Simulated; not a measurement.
# Charge states of Ba_Al in AlP

Ba on an Al site (Ba_Al) in AlP (F4̄3m), in a supercell of 54 atoms, by r²SCAN. Formation energies are given with chemical potentials of the pure elements. For Al that is the Al-rich limit. Other conditions shift all charge states alike, by an amount that depends on the compounds of Ba too. Each straight piece belongs to one charge state, whose charge is the slope; dots mark the transition levels.

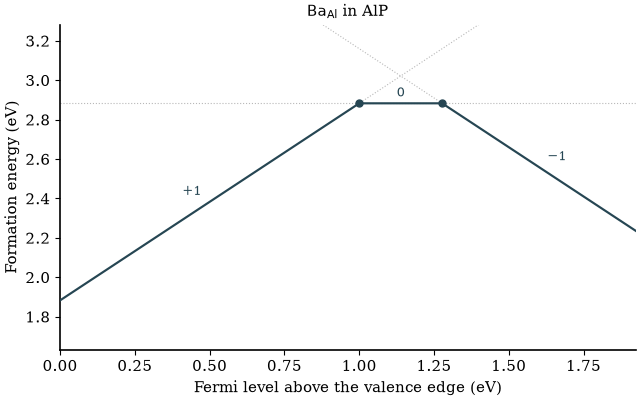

## Read from the plot

1. Which charge state is the lowest with the Fermi level 1.5 eV above the valence edge, and what does the defect cost there?
2. Where is the level ε(+1/0)?

## Answers

1. −1, at 2.66 eV.
2. 1.00 eV above the valence edge, which is 0.92 eV below the conduction edge.

Charge states from +1 to −1 were run. Charged states carry corrections for the periodic images and the potential's zero, of up to 0.39 eV. The gap is 1.92 eV in r²SCAN, as a rule still less than the measured one. The chemical potential of Ba is that of the pure element; where a compound with the host's elements holds it more firmly, the true limit is lower, which raises all these energies alike and leaves the levels alone.

Values given without a source come from calculations.

Wall times in the study that this comes from, which may hold more runs than are used here, all on 4 threads of Arm Neoverse V2, shared host:

| run | level | formula | atoms | charge | k-mesh | cutoff | runs | wall time |
| --- | --- | --- | --- | --- | --- | --- | --- | --- |
| relaxation of atoms | r2SCAN | BaAl26P27 | 54 | -1 | 2×2×2 | 500 eV | 1 | 6 min |
| relaxation of atoms | r2SCAN, spin-polarised | BaAl26P27 | 54 | 0 | 2×2×2 | 500 eV | 1 | 20 min |
| relaxation of atoms | r2SCAN | BaAl26P27 | 54 | +1 | 2×2×2 | 500 eV | 1 | 10 min |
| relaxation of atoms | r2SCAN, spin-polarised | BaAl26P27 | 54 | +1 | 2×2×2 | 500 eV | 1 | 19 min |
| relaxation of atoms | r2SCAN | AlP | 2 | 0 | 6×6×6 | 500 eV | 1 | 1.4 s |
| SCF, from a saved state | r2SCAN | BaAl26P27 | 54 | -1 | 2×2×2 | 500 eV | 1 | 42 s |
| SCF, from a saved state | r2SCAN, spin-polarised | BaAl26P27 | 54 | 0 | 2×2×2 | 500 eV | 3 | 3 to 3.6 min each |
| SCF and fields at the nuclei, from a saved state | r2SCAN, spin-polarised | BaAl26P27 | 54 | 0 | 2×2×2 | 500 eV | 1 | 77 s |
| SCF, from a saved state | r2SCAN | BaAl26P27 | 54 | +1 | 2×2×2 | 500 eV | 1 | 40 s |
| SCF and fields at the nuclei, from a saved state | r2SCAN, spin-polarised | BaAl26P27 | 54 | +1 | 2×2×2 | 500 eV | 1 | 79 s |
| SCF and bands | r2SCAN | AlP | 2 | 0 | 6×6×6 | 500 eV | 1 | 2.2 s |
| place-levels (post-processing) | r2SCAN | BaAl26P27 | 54 | 0 | – | – | 1 | 0.35 s |

Each time is that of one step. Some steps read the files of earlier runs, which need not all be listed here.
